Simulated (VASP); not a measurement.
## Core-hole spectrum of TiS

Wanted: the near-edge structure of TiS. The cell has space group P-6m2, a computed entry that need not be the common form of this compound. The start is a computed cell from the Materials Project.

Main program and level: VASP 6.6.1; LDA, no spin polarisation; plane waves and PAW (Ti_sv, Ti_sv, S), in the first sound run; inputs show where later runs differ.

### 1. The starting structure

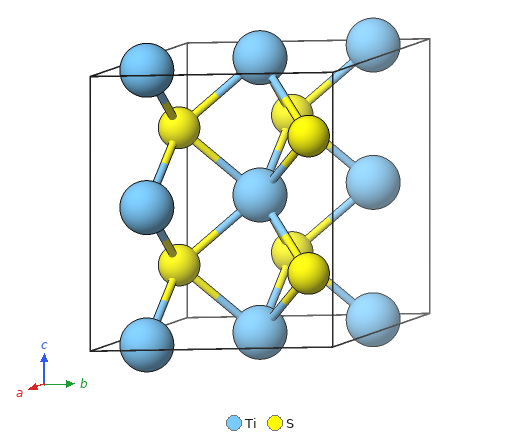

The cell as given, slightly off an axis (titanium blue, sulfur yellow). Some periodic images of atoms are drawn too.

Structure file:

```xyz
12
Lattice="4.9008 2.8295 0.0000 0.0000 -5.6589 0.0000 0.0000 0.0000 -6.4341" Properties=species:S:1:pos:R:3 pbc="T T T"
Ti    3.2672   -1.8863   -3.2171
Ti    3.2672   -1.8863    0.0000
Ti    1.6336    0.9432   -3.2171
Ti    1.6336    0.9432    0.0000
Ti    0.0000   -1.8863   -3.2171
Ti    0.0000   -1.8863    0.0000
S     1.6336   -2.8295   -1.6085
S     1.6336   -2.8295   -4.8256
S     0.0000    0.0000   -1.6085
S     0.0000    0.0000   -4.8256
S     3.2672    0.0000   -1.6085
S     3.2672    0.0000   -4.8256
```

### 2. Supercell without a hole

The cell without a hole gives, with ICORELEVEL = 1, the Kohn-Sham core levels of the initial state. It is a supercell, which puts a hole 5.7 Å from its nearest image.

Contents of INCAR:

```
SYSTEM = TiS
PREC = Accurate
ENCUT = 400
EDIFF = 1E-05
NELM = 100
ISMEAR = 0
SIGMA = 0.05
LREAL = .FALSE.
ALGO = Normal
GGA = CA
NBANDS = 66
LASPH = .TRUE.
LWAVE = .FALSE.
LCHARG = .FALSE.
KPAR = 4
NCORE = 2
ICORELEVEL = 1
```

Contents of POSCAR:

```
TiS
1.0
    4.9007561722      2.8294528953      0.0000000000
    0.0000000001     -5.6589057906      0.0000000000
    0.0000000000      0.0000000000     -6.4341242200
Ti Ti S
1 5 6
Direct
    0.6666666667      0.6666666667      0.5000000000
    0.6666666667      0.6666666667      0.0000000000
    0.3333333334      0.0000000000      0.5000000000
    0.3333333334      0.0000000000      0.0000000000
    0.0000000000      0.3333333334      0.5000000000
    0.0000000000      0.3333333334      0.0000000000
    0.3333333333      0.6666666667      0.2500000000
    0.3333333333      0.6666666667      0.7500000000
    0.0000000000      0.0000000000      0.2500000000
    0.0000000000      0.0000000000      0.7500000000
    0.6666666667      0.3333333333      0.2500000000
    0.6666666667      0.3333333333      0.7500000000
```

Contents of KPOINTS:

```
Automatic mesh
0
Gamma
4 4 3
0 0 0
```

PAW data sets: Ti_sv, Ti_sv and S (PBE family, release 64).

On the command line:

```console
mpirun -np 8 vasp_std
```

The log of the run:

```text
[banner, memory and clock lines left out]
running    8 mpi-ranks, on    1 nodes
 distrk:  each k-point on    2 cores,    4 groups
 distr:  one band on    2 cores,    1 groups

 POSCAR found type information on POSCAR TiTiS
 POSCAR found :  3 types and      12 ions
|                                                                             |
|               ----> ADVICE to this user running VASP <----                  |
|                                                                             |
|     You enforced a specific xc type in the INCAR file but a different       |
|     [... a line on the potential file left out ...]
|     I HOPE YOU KNOW WHAT YOU ARE DOING!                                     |
|                                                                             |

 LDA part: xc-table for (Slater(with rela. corr.)+CA(PZ))
 , standard interpolation
 POSCAR, INCAR and KPOINTS ok, starting setup
 FFT: planning ... GRIDC
 FFT: planning ... GRID_SOFT
 FFT: planning ... GRID
 WAVECAR not read
 entering main loop
       N       E                     dE             d eps       ncg     rms          rms(c)
DAV:   1     0.137614512219E+04    0.13761E+04   -0.43917E+04  1056   0.160E+03
DAV:   2     0.122889910704E+03   -0.12533E+04   -0.12167E+04  1056   0.529E+02
DAV:   3    -0.874750390938E+02   -0.21036E+03   -0.20493E+03  1506   0.190E+02
DAV:   4    -0.109424907312E+03   -0.21950E+02   -0.21787E+02  1536   0.576E+01
DAV:   5    -0.110887046369E+03   -0.14621E+01   -0.14597E+01  1656   0.131E+01    0.309E+01
DAV:   6    -0.998117087646E+02    0.11075E+02   -0.79894E+01  1420   0.469E+01    0.105E+01
DAV:   7    -0.997620236922E+02    0.49685E-01   -0.66452E+00  1472   0.118E+01    0.642E+00
DAV:   8    -0.997185543521E+02    0.43469E-01   -0.38883E-01  1402   0.275E+00    0.953E-01
DAV:   9    -0.997336097997E+02   -0.15055E-01   -0.14689E-01  1544   0.284E+00    0.108E+00
DAV:  10    -0.997206625623E+02    0.12947E-01   -0.72809E-02  1500   0.159E+00    0.490E-01
DAV:  11    -0.997222279514E+02   -0.15654E-02   -0.84069E-03  1488   0.652E-01    0.153E-01
DAV:  12    -0.997221292237E+02    0.98728E-04   -0.32066E-03  1512   0.517E-01    0.901E-02
DAV:  13    -0.997220761826E+02    0.53041E-04   -0.74691E-04  1568   0.228E-01    0.549E-02
DAV:  14    -0.997220531726E+02    0.23010E-04   -0.22273E-04  1456   0.150E-01    0.310E-02
DAV:  15    -0.997220533200E+02   -0.14739E-06   -0.64611E-05  1232   0.609E-02
   1 F= -.99722053E+02 E0= -.99720516E+02  d E =-.307407E-02
```

Wall time 28 s (8 MPI ranks of Intel Xeon Platinum 8175M at 2.50GHz (Skylake/Cascade Lake), shared host); peak memory 1.4 GiB.

The logs omit lines about the potential files and the build; timing stands in the text.

OUTCAR, selected parts (step 2):

```text
ion  position               nearest neighbor table
   1  0.667  0.667  0.500-   9 2.48  10 2.48   7 2.48   8 2.48  11 2.48  12 2.48
   2  0.667  0.667  0.000-   9 2.48  10 2.48   7 2.48   8 2.48  11 2.48  12 2.48
   3  0.333  0.000  0.500-   7 2.48   8 2.48  11 2.48  12 2.48   9 2.48  10 2.48
   4  0.333  0.000  0.000-   7 2.48   8 2.48  11 2.48  12 2.48   9 2.48  10 2.48
   5  0.000  0.333  0.500-  11 2.48  12 2.48   7 2.48   8 2.48   9 2.48  10 2.48
   6  0.000  0.333  0.000-  11 2.48  12 2.48   7 2.48   8 2.48   9 2.48  10 2.48
   7  0.333  0.667  0.250-   3 2.48   4 2.48   5 2.48   6 2.48   1 2.48   2 2.48
   8  0.333  0.667  0.750-   3 2.48   4 2.48   5 2.48   6 2.48   1 2.48   2 2.48
   9  0.000  0.000  0.250-   1 2.48   2 2.48   3 2.48   4 2.48   5 2.48   6 2.48
  10  0.000  0.000  0.750-   1 2.48   2 2.48   3 2.48   4 2.48   5 2.48   6 2.48
  11  0.667  0.333  0.250-   5 2.48   6 2.48   3 2.48   4 2.48   1 2.48   2 2.48
  12  0.667  0.333  0.750-   5 2.48   6 2.48   3 2.48   4 2.48   1 2.48   2 2.48

  LATTYP: Found a hexagonal cell.
 ALAT       =     5.6589057905
 C/A-ratio  =     1.1369908703

 Subroutine GETGRP returns: Found 12 space group operations
 (whereof  4 operations were pure point group operations)

The static configuration has the point symmetry C_2v.
 The point group associated with its full space group is D_3h.

 Found      8 irreducible k-points:

   k-points           NKPTS =      8   k-points in BZ     NKDIM =      8   number of bands    NBANDS=     66

   dimension x,y,z NGX =    40 NGY =   40 NGZ =   42
   dimension x,y,z NGXF=    80 NGYF=   80 NGZF=   84

   ENCUT  =  400.0 eV  29.40 Ry    5.42 a.u.   9.23  9.23 10.49*2*pi/ulx,y,z

   NELECT =     108.0000    total number of electrons

 k-points in reciprocal lattice and weights: Automatic mesh
   0.00000000  0.00000000  0.00000000       0.021
   0.25000000  0.00000000  0.00000000       0.125
   0.50000000  0.00000000  0.00000000       0.062
   0.25000000  0.25000000  0.00000000       0.125
   0.00000000  0.00000000  0.33333333       0.042
   0.25000000  0.00000000  0.33333333       0.250
   0.50000000  0.00000000  0.33333333       0.125
   0.25000000  0.25000000  0.33333333       0.250

 the core state eigenenergies are
   1-  1s  -4853.9350  2s   -522.2468  2p   -429.5645
   2-  1s  -4853.9354  2s   -522.2470  2p   -429.5648
   3-  1s  -4853.9351  2s   -522.2468  2p   -429.5646
   4-  1s  -4853.9350  2s   -522.2469  2p   -429.5646
   5-  1s  -4853.9351  2s   -522.2468  2p   -429.5646
   6-  1s  -4853.9350  2s   -522.2469  2p   -429.5646
   7-  1s  -2390.7351  2s   -196.9216  2p   -141.6811
   8-  1s  -2390.7351  2s   -196.9216  2p   -141.6811
   9-  1s  -2390.7351  2s   -196.9216  2p   -141.6811
  10-  1s  -2390.7351  2s   -196.9216  2p   -141.6811
  11-  1s  -2390.7351  2s   -196.9216  2p   -141.6811
  12-  1s  -2390.7351  2s   -196.9216  2p   -141.6811

 E-fermi :   9.5276

 k-point     1 :       0.0000    0.0000    0.0000
  band No.  band energies     occupation
    ...
     49       7.4273      2.00000
     50       9.4323      1.99302
     51       9.4323      1.99302
     52       9.4890      1.72599
     53       9.4890      1.72598
     54       9.5699      0.23169
     55       9.5699      0.23169
     56      10.1279      0.00000
     57      10.1279      0.00000
     58      10.6663      0.00000
    ...

 k-point     2 :       0.2500    0.0000    0.0000
  band No.  band energies     occupation
    ...
     50       8.9675      2.00000
     51       9.0184      2.00000
     52       9.1471      2.00000
     53       9.1471      2.00000
     54       9.3228      2.00000
     55       9.7937      0.00000
     56       9.8447      0.00000
     57       9.8941      0.00000
     58      10.4617      0.00000
     59      10.7029      0.00000
    ...

 k-point     3 :       0.5000    0.0000    0.0000
  band No.  band energies     occupation
    ...
     50       8.3910      2.00000
     51       8.3911      2.00000
     52       8.7580      2.00000
     53       8.7580      2.00000
     54       8.9765      2.00000
     55      10.3448      0.00000
     56      10.3511      0.00000
     57      10.3511      0.00000
     58      10.6333      0.00000
     59      10.6334      0.00000
    ...

  Total       -8.9561579     -8.9561579    -10.9935849      0.0000000     -0.0000000      0.0000000
  in kB      -80.4168994    -80.4168994    -98.7108554      0.0000000     -0.0000000      0.0000000
  external PRESSURE =     -86.5148847 kB  Pullay stress =       0.0000000 kB

  energy-cutoff  :      400.00
  volume of cell :      178.44
      direct lattice vectors                 reciprocal lattice vectors
     4.900756172  2.829452895  0.000000000     0.204050143  0.000000000  0.000000000
     0.000000000 -5.658905791  0.000000000     0.102025072 -0.176712608  0.000000000
     0.000000000  0.000000000 -6.434124220     0.000000000  0.000000000 -0.155421308

 POSITION                                       TOTAL-FORCE (eV/Angst)
 -----------------------------------------------------------------------------------
      3.26717     -1.88630     -3.21706        -0.000000      0.000000     -0.000000
      3.26717     -1.88630      0.00000        -0.000000     -0.000000     -0.000000
      1.63359      0.94315     -3.21706        -0.000000      0.000000     -0.000000
      1.63359      0.94315      0.00000        -0.000000     -0.000000     -0.000000
      0.00000     -1.88630     -3.21706        -0.000000     -0.000000     -0.000000
      0.00000     -1.88630      0.00000        -0.000000      0.000000     -0.000000
      1.63359     -2.82945     -1.60853         0.000103      0.000059      0.000134
      1.63359     -2.82945     -4.82559         0.000103      0.000059     -0.000134
      0.00000      0.00000     -1.60853        -0.000103      0.000059      0.000134
      0.00000      0.00000     -4.82559        -0.000103      0.000059     -0.000134
      3.26717      0.00000     -1.60853         0.000000     -0.000118      0.000134
      3.26717      0.00000     -4.82559         0.000000     -0.000118     -0.000134
 -----------------------------------------------------------------------------------
    total drift:                                0.000001     -0.000000      0.000001

  FREE ENERGIE OF THE ION-ELECTRON SYSTEM (eV)
  ---------------------------------------------------
  free  energy   TOTEN  =       -99.7220533200 eV

  energy  without entropy=      -99.7189792465  energy(sigma->0) =      -99.72051628

[... 3 further parts left out ...]
```

This run has no spin polarisation, although Ti can carry a moment. The k-mesh is coarse for a metal. These are scalar-relativistic Kohn-Sham levels of the ground state, with no core hole, so they are not binding energies. The PAW data sets were made with PBE, though LDA sets exist; this is a small mismatch.

Numbers from this step:

```yaml
free_energy_toten: -99.7221 eV
energy_at_zero_smearing: -99.7205 eV
fermi_energy: 9.528 eV
pressure: -8.651 GPa
```

The two shallowest core shells, for the first atom of each element alone. Core levels, by row:

```csv
atom,shell,level below the Fermi level (eV)
Ti1,2s,531.8
Ti1,2p,439.1
S7,2s,206.4
S7,2p,151.2
```

[end of part 1 of 2]

[Lines on the potential files, build, host, timing and source positions are cut from VASP's logs without a mark.]

[Logs are printed without paths, hosts, clocks, repeated set-up lines and the standing remarks that a program may print on its own settings, such as how far it seeks lower states.]

[Hosts, paths, dates, database ids (printed as entryN), source tags and the programs' standing remarks are cut or masked in the printed files.]
